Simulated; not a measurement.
# Charge state +1 of Co_Mg in MgO (Fm-3m), part 2 of 2

Aim: the structure, spin and electronic states of Co_Mg in MgO (Fm-3m) with charge +1. The model is a cell of 54 host atoms with 1 Mg taken out and 1 Co put in.

Plane-wave PAW DFT, r2SCAN; relaxation and single points of a defect supercell at fixed charge in a uniform background.

So far: Starting point; Geometry, r2SCAN.

In doubt: on Fe and Co compounds r2SCAN can change the orbital order between nearby geometries, unless the shell is half filled (step 3), which bears on forces and vibrations.

## (3) Single point

Level of this step: plane-wave PAW DFT, r2SCAN; single point of a charged defect supercell on the structure relaxed with r2SCAN; PAW set soft_1.

The relaxed structure is kept and the sampling changed to a 2×2×2 shifted mesh. This run also reports how far each state near the gap is spread, and the spin density at the nuclei.

The sampling is now a 2×2×2 shifted mesh.

qp1_M4.point/input.yaml reads:

```yaml
crystal:
  checkpoint: "../qp1_M4.relax.run"
  host: checkpoint
total_charge: 1
basis:
  ecutwfc: 500
  xc_grid: 2
hamiltonian:
  xc: r2scan
  pseudopotentials: { kind: paw, paw: { folder: soft_1 } }
kpoints:
  mp_grid: { grid: [2, 2, 2], shift: [0.5, 0.5, 0.5] }
magnetization:
  spin_polarized: true
  initial_magnetization: 4
  spin_locking: { lock_magnetization: hard }
scf:
  occupations: { method: fermi_dirac, width: 0.01 }
  max_iter: 100
output:
  forces: true
  eigenvalues: true
  charged_corrections:
    epsilon: 3.24
    static_epsilon: 10.37
    defect_position: [0.666667, 0.666667, 0.333333]
  eigenstates: { localisation: true }
  populations: true
  efg: {}
checkpoint:
  read: "../qp1_M4.relax.run"
  write: "../qp1_M4.point.run"
  compress: false
  write_wavefunctions: false
  write_every: 100000
```

The run is started by

```console
dft run input.yaml --threads 8 --pin off --max-ram 15073MiB --backend cpu --events-out ev --progress --plain --runs-dir out
```

Numbers of over 12 decimals in the logs are rounded to 6 here.

What it wrote:

```text
[...]
crystal.checkpoint: the structure is that of <dir>, a `relax` run, at its step 22: its result, under r2scan at a charge of 1 e; 54 atoms read, 1 with a starting moment; crystal.structure_sha256 for this input is
[...]
Crystal: 54 atoms, lattice volume = 502.776 Å³
Basis set: ecut = 500 eV, 12675 PW (Γ), exchange–correlation on 144×144×144 points (8 copies of the dense FFT grid, shifted against one another)
Bands: 275, of which v1, the nominal top of the filled ones, is band 219 counted from 1 (218 counted from 0)
Symmetry: 1 space group operations
[...]
k-points: 4 of 8 (time reversal used)
[...]
Stability of the state it starts from, as read at its close in the collinear treatment: not read, because the mixer in use, unlike msr1, does not test its closes by its own steps (another_mixer); its run was given moments
Starting moments: Σ|m| = 4 μB on 1 of 54 sites; this step starts from the density that it was given
[...]
SCF iter  17: F=-70665.335800 eV  HF=-70665.335800 eV  |F-HF|=1.21e-9  |Δ(HF+E_count)|=   2.93e-7  Δρ=2.91e-6 (↑1.80e-6 ↓2.91e-6)  dr2=4.85e-8  dr2_τ=6.15e-10  dr2_m=3.25e-9  M=4.000 μB ∫|m|=4.146 μB  ethr=2.28e-11  ⟨swp⟩=4.6  Hψ=9232  notcnv=0
SCF 1 converged in 17 iterations: F = -70665.335800 eV  dr2 = 4.85e-8
[...]
this state was not tested for a lower state beside it, because the mixer in use, unlike msr1, does not test its closes by its own steps (another_mixer; see scf.mixing.algorithm and scf.lower_state_search)
SCF converged after 17 iterations
Magnetization: 4.0000 μB (221.0000 up, 217.0000 down)
Absolute magnetization: 4.1455 μB (∫|ρ↑−ρ↓|, with the PAW one-centre terms)
[...]
Per-site moments (μB) at R_I (Å): [(0.00178001, 0.860890), (0.00466298, 0.862436), (-2.4250252941289062e-5, 0.868261), [... 51 left out ...]
Free energy (F): -70665.335800 eV
[...]
Internal energy: -70665.335800 eV  (E = F + TS)
E sigma→0 (E₀):  -70665.335800 eV
Fermi energy:    8.702002 (↑ 10.988121, ↓ 8.701999) eV
[...]
--- Forces (eV/Å), atoms counted from 1 ---
  atom   1  Mg     0.00058345     0.00032158    -0.00845202
  atom   2  O     -0.00103316     0.00615468     0.00003168
  [... 10 atoms left out ...]
  atom  13  Mg     0.00198799     0.00055780    -0.00480823
  [... 1 atom left out ...]
  atom  15  Mg    -0.01265513    -0.00108110     0.01151029
  [... 12 atoms left out ...]
  atom  28  O     -0.00957439    -0.02602841    -0.01080082
  [... 3 atoms left out ...]
  atom  32  O     -0.04700334     0.02589054    -0.04154664
  [... 1 atom left out ...]
  atom  34  O      0.01947547     0.03248760     0.01012179
  [... 4 atoms left out ...]
  atom  39  Mg     0.00014629    -0.01391345    -0.00260848
  [... 4 atoms left out ...]
  atom  44  O     -0.01975196    -0.03357253    -0.01131636
  [... 1 atom left out ...]
  atom  46  O      0.04653127    -0.02702525     0.04038008
  [... 3 atoms left out ...]
  atom  50  O      0.00926831     0.02488148     0.00942249
  atom  51  Co     0.00129770    -0.00088299    -0.00009635
  [... 3 atoms left out ...]
  max |Σ_I F_I| component: 3.36e-2 eV/Å
--- PAW observables at the nuclei: V_zz in 10²¹ V/m², potentials from the cell's mean, atoms counted from 1 ---
  [... 24 lines on atoms farther from the defect left out ...]
  atom  13  Mg V_zz =    -0.190888   η = 0.2117   by run symmetry: allowed
            electrostatic potential = -1105.834146 V   contact ρ = 7811.465898 e/Å³   contact ρ_s (e/Å³): all electrons -0.019258, valence -0.018828
  [... 2 lines on atoms farther from the defect left out ...]
  atom  15  Mg V_zz =    +0.362770   η = 0.9405   by run symmetry: allowed
[...]
atom  28  O  V_zz =    +3.490126   η = 0.4653   by run symmetry: allowed
[...]
atom  32  O  V_zz =    +3.644298   η = 0.0126   by run symmetry: allowed
[...]
atom  34  O  V_zz =    +3.500347   η = 0.4577   by run symmetry: allowed
[...]
atom  39  Mg V_zz =    -0.212537   η = 0.1813   by run symmetry: allowed
[...]
atom  44  O  V_zz =    +3.500813   η = 0.4583   by run symmetry: allowed
[...]
atom  46  O  V_zz =    +3.643148   η = 0.0127   by run symmetry: allowed
[...]
atom  50  O  V_zz =    +3.489953   η = 0.4655   by run symmetry: allowed
[...]
atom  51  Co V_zz =   +18.501156   η = 0.0723   by run symmetry: allowed
[...]
--- Charged-cell corrections in eV (Makov–Payne, q = +1.000 e, ε = 3.240 of the electrons, 10.370 with the ions) ---
[...]
E_corr1          = +0.807157  (monopole, q²α_M/2εL)
  F Makov-Payne    = n/a  (the rows are of the electrons' constant alone; dft place-levels tells what screens the charge)
[...]
--- Band table (eV; the first three rows and the last of 8) ---
[...]
[... further k-points left out ...]
--- Löwdin populations: 54 sites ---
  site symbol       q [e]    m [muB]
     0     Mg      8.4330     0.0014
     1      O      7.4181     0.0046
  [... 10 atoms left out ...]
    12     Mg      8.4325    -0.0011
  [... 1 atom left out ...]
    14     Mg      8.4313    -0.0006
  [... 12 atoms left out ...]
    27      O      7.3268     0.1293
  [... 3 atoms left out ...]
    31      O      7.2751     0.2059
  [... 1 atom left out ...]
    33      O      7.3261     0.1302
  [... 4 atoms left out ...]
    38     Mg      8.4326    -0.0011
  [... 4 atoms left out ...]
    43      O      7.3260     0.1303
  [... 1 atom left out ...]
    45      O      7.2751     0.2060
  [... 3 atoms left out ...]
    49      O      7.3268     0.1293
    50     Co     15.4561     3.0062
  [... 3 atoms left out ...]
  spilling = 0.008328 (of n_electrons = 438.000000)
```

Run time: 1.9 min. Hardware: 8 threads of Intel Xeon Platinum 8175M at 2.50GHz (Skylake/Cascade Lake), shared host; peak memory 6.3 GiB.

Reading the cycles: dr2 is the Hartree energy of the density residual (eV), the measure of convergence; HF is the Harris–Foulkes estimate of the energy, which meets the free energy F at convergence.

Under r2SCAN at a 2×2×2 shifted mesh the largest force component on this structure is 0.05 eV/Å.

States next to the filling edge at the first k-point, on the run's own zero (eigenstates.tsv). The participation number counts the atoms that a state is spread over, of 54; bands count from 0.

| spin | band | energy (eV) | occupation | participation | largest share on | share |
| --- | --- | --- | --- | --- | --- | --- |
| down | 211 | 7.404 | 1.00 | 29.2 | O12 | 0.05 |
| down | 212 | 7.491 | 1.00 | 28.3 | O26 | 0.05 |
| down | 213 | 7.495 | 1.00 | 27.0 | O52 | 0.06 |
| down | 214 | 7.798 | 1.00 | 29.2 | O12 | 0.04 |
| down | 215 | 7.800 | 1.00 | 29.4 | O22 | 0.04 |
| down | 216 | 8.120 | 1.00 | 2.3 | Co51 | 0.64 |
| down | 217 | 9.256 | 0.00 | 1.5 | Co51 | 0.81 |
| down | 218 | 9.261 | 0.00 | 1.5 | Co51 | 0.81 |
| down | 219 | 10.483 | 0.00 | 2.5 | Co51 | 0.62 |
| down | 220 | 11.488 | 0.00 | 1.8 | Co51 | 0.73 |
| down | 221 | 13.951 | 0.00 | 53.7 | O32 | 0.02 |
| up | 215 | 7.474 | 1.00 | 27.0 | O20 | 0.05 |
| up | 216 | 7.500 | 1.00 | 25.0 | O20 | 0.06 |
| up | 217 | 7.759 | 1.00 | 27.8 | O22 | 0.05 |
| up | 218 | 7.760 | 1.00 | 28.0 | O12 | 0.05 |
| up | 219 | 8.023 | 1.00 | 7.5 | Co51 | 0.25 |
| up | 220 | 8.081 | 1.00 | 6.9 | Co51 | 0.26 |
| up | 221 | 13.880 | 0.00 | 53.0 | Co51 | 0.03 |
| up | 222 | 15.825 | 0.00 | 52.0 | Co51 | 0.03 |
| up | 223 | 16.540 | 0.00 | 47.4 | O32 | 0.05 |
| up | 224 | 16.572 | 0.00 | 48.8 | Co51 | 0.05 |
| up | 225 | 16.618 | 0.00 | 50.3 | O34 | 0.03 |

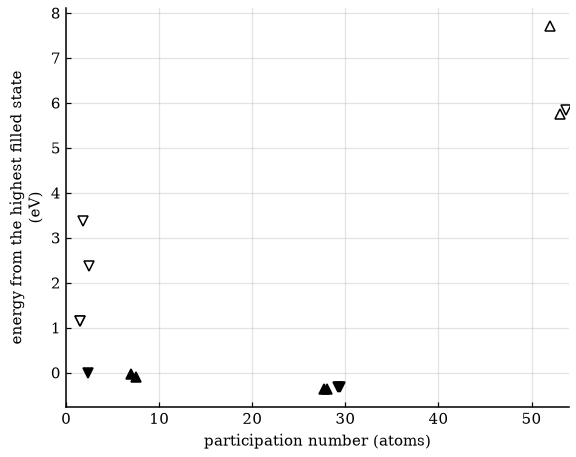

States next to the filling edge at the first k-point: energy against spread. Filled marks are occupied, open marks empty; triangles up and down are the spins.

Under r2SCAN at the first k-point of a 2×2×2 shifted mesh, the highest filled state is spin down, spread over 2 of 54 atoms, and the lowest empty one, 1.14 eV above it, is spin down, spread over 2 of 54 atoms.

Valence electrons by atom (Löwdin), nearest atoms first, with the excess over far atoms of the same element, which can also hold differences between inequivalent host sites (the log counts sites from 0):

| atom | distance from the centre (Å) | electrons | excess |
| --- | --- | --- | --- |
| Co51 | 0.01 | 15.456 | - |
| O46 | 1.99 | 7.275 | -0.144 |
| O32 | 2.00 | 7.275 | -0.144 |
| O50 | 2.07 | 7.327 | -0.092 |
| O44 | 2.08 | 7.326 | -0.093 |
| O34 | 2.08 | 7.326 | -0.093 |
| O28 | 2.08 | 7.327 | -0.092 |
| Mg39 | 2.98 | 8.433 | -0.001 |

The largest moments in the atoms' spheres: Co51 2.97, O46 0.17, O32 0.17, O44 0.11, O34 0.11, O50 0.11 μB.

Contact couplings A = (2/3) μ0 ge μB gN μN ρs / (2S h), for each element's most abundant magnetic isotope:

| atom | isotope | distance from the centre (Å) | contact spin density (e/Å³) | A (MHz) |
| --- | --- | --- | --- | --- |
| Co51 | 59Co | 0.01 | -3.00 | -117.6 |
| O32 | 17O | 2.00 | 0.664 | -14.9 |
| O46 | 17O | 1.99 | 0.664 | -14.9 |
| O44 | 17O | 2.08 | 0.562 | -12.6 |
| O34 | 17O | 2.08 | 0.562 | -12.6 |
| O50 | 17O | 2.07 | 0.560 | -12.6 |
| O28 | 17O | 2.08 | 0.560 | -12.6 |
| Mg29 | 25Mg | 4.23 | 0.0511 | -0.5 |
| Mg1 | 25Mg | 4.22 | 0.0505 | -0.5 |
| Mg7 | 25Mg | 4.22 | 0.0504 | -0.5 |

From the caveats of place-levels on the r2SCAN run of this state at a 2×2×2 shifted mesh, each cut to its opening words:

- charge +1 (4 μB): its alignment with the host at atomic sites is doubtful: the cell is too small to show whether the defect's potential has decayed: take a larger one
- charge +1 (4 μB): flagged: stability check not made

## (4) Summary of results

- charge: +1
- total moment: 4.00 μB, locked in the input
- energy over the lowest state of this charge, uncorrected: 0.38 eV
- energy gained in the first finished relaxation of this state as set up: 1.48 eV, from the randomly displaced start
- largest displacement from the ideal sites: 0.11 Å
- neighbours of Co51: O 2.00, O 2.00, O 2.08, O 2.08, O 2.08, O 2.08 Å
- correction by place-levels, image charge and alignment (r2SCAN): 0.41 eV
- move of Co51 off its site: 0.00 Å
- highest filled state at the first k-point: spin down, spread over 2 of 54 atoms
- lowest empty state at the first k-point: 1.14 eV above it, spin down, spread over 2 of 54 atoms
- largest moment in an atom's sphere: 2.97 μB on Co51
- largest contact hyperfine coupling: -118 MHz (59Co, Co51)

In words: At charge +1 the cell relaxes by 1.48 eV from its start (a figure that depends in part on that start) in its first finished relaxation; after the last one (r2SCAN) atoms stand up to 0.11 Å from the ideal sites; at the first k-point the highest filled state is spread over 2 of 54 atoms and the lowest empty one lies 1.14 eV above it. place-levels (r2SCAN) holds charge +1 at 0 μB (lowest), 4 μB (0.42 eV over the lowest) and 2 μB (0.54 eV over the lowest), and puts (+1/0) at 1.62 eV above the valence top, with a gap of 5.68 eV. Another run of this charge, with another spin or start, lies 0.38 eV lower under r2SCAN at a 2×2×2 shifted mesh, so this is not the ground state. The energy fell by 1.484 eV from the randomly displaced start; against the sites as typed, O32 ends farthest off, by 0.11 Å, once the mean shift is taken out. What this leaves open: the images are only 8.9 Å apart; r2SCAN makes the gap too small and tends to spread out bound carriers.

[Logs are printed without paths, hosts, clocks, repeated set-up lines and the standing remarks that a program may print on its own settings, such as how far it seeks lower states.]

[Hosts, paths, dates, database ids (printed as entryN), source tags and the programs' standing remarks are cut or masked in the printed files.]

[A defect's name tells the site on which it was built; relaxed atoms can leave that site.]

[For some hosts the program warned that the k-mesh of the response run may be too coarse for force constants and the static dielectric constant; such warnings are not shown here.]
